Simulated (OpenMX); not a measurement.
Sn

Input file:

```
from ase.io import read
from ase.calculators.openmx import OpenMX
from ase.calculators.mixing import SumCalculator
from dftd3.ase import DFTD3

atoms = read('Sn.cif')

def calculator():
    omx = OpenMX(
        label='Sn',
        command='openmx',
        nohup=True,
        xc='GGA-PBE',
        kpts=(9, 9, 9),
        system_currentdirectory='./',
        data_path='./DFT_DATA13',
        level_of_fileout=1,
        definition_of_atomic_species=[['Sn', 'Sn7.0-s3p2d2', 'Sn_PBE13']],
        atoms_speciesandcoordinates_unit='Ang',
        atoms_speciesandcoordinates=[['1', 'Sn', '0', '0', '0', 7.0, 7.0], ['2', 'Sn', '0', '0', '0', 7.0, 7.0]],
        scf_spinpolarization='off',
        scf_electronictemperature=580.226,
        scf_energycutoff=500.0,
        scf_maxiter=100,
        scf_eigenvaluesolver='band',
        scf_mixing_type='rmm-diisk',
        scf_init_mixing_weight=0.05,
        scf_min_mixing_weight=0.001,
        scf_max_mixing_weight=0.3,
        scf_mixing_history=25,
        scf_mixing_startpulay=8,
        scf_criterion=1e-08,
        voronoi_charge=True,
        energy_decomposition=True,
    )
    return SumCalculator([omx, DFTD3(method='pbe', damping='d3zero')])

atoms.calc = calculator()
print('forces_eV_A', atoms.get_forces().round(6).tolist())
print('energy_eV', round(atoms.get_potential_energy(), 6))
print('dispersion_eV', round(atoms.calc.mixer.calcs[1].get_potential_energy(atoms), 6))
```

Command:

```sh
python run.py > run.log
```

Below, planes, directions and counts refer to the conventional cell (a = 5.88 Å, b = 5.88 Å, c = 3.20 Å, α = 90.00°, β = 90.00°, γ = 90.00°).

Space group I4₁/amd; a structure from a database of computed crystals, not necessarily the ambient phase.

Computed with OpenMX Kohn-Sham DFT of a periodic cell, PBE with D3, OpenMX 2013 PBE set (OpenMX).

What can the converged valence pseudo-density tell about the bonding?

Sn–Sn (3.05 Å): the density is about 0.22 e/Å³ at the midpoint.
Sn–Sn (3.20 Å): ρ at the midpoint is about 0.18 e/Å³.

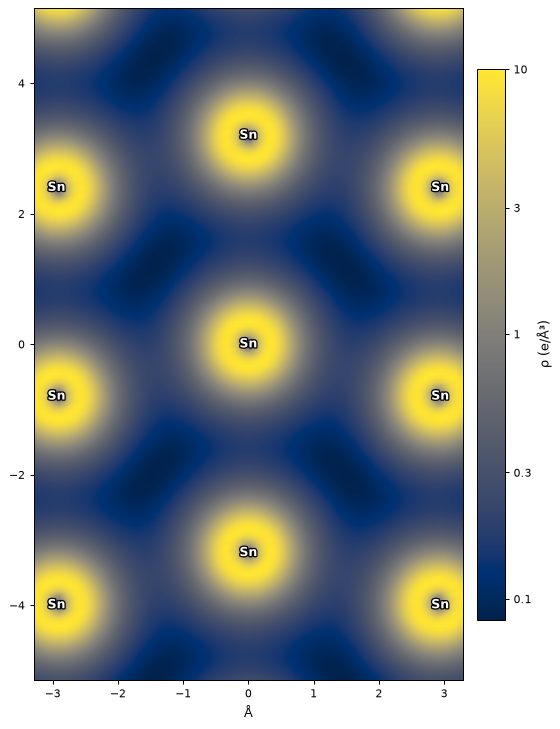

Computed valence pseudo-density on the (010) plane of the conventional cell. 

Time and hardware: the OpenMX run behind this (2 atoms in its input) took 2 min on one thread of Arm Neoverse V1. The host was shared with other jobs.
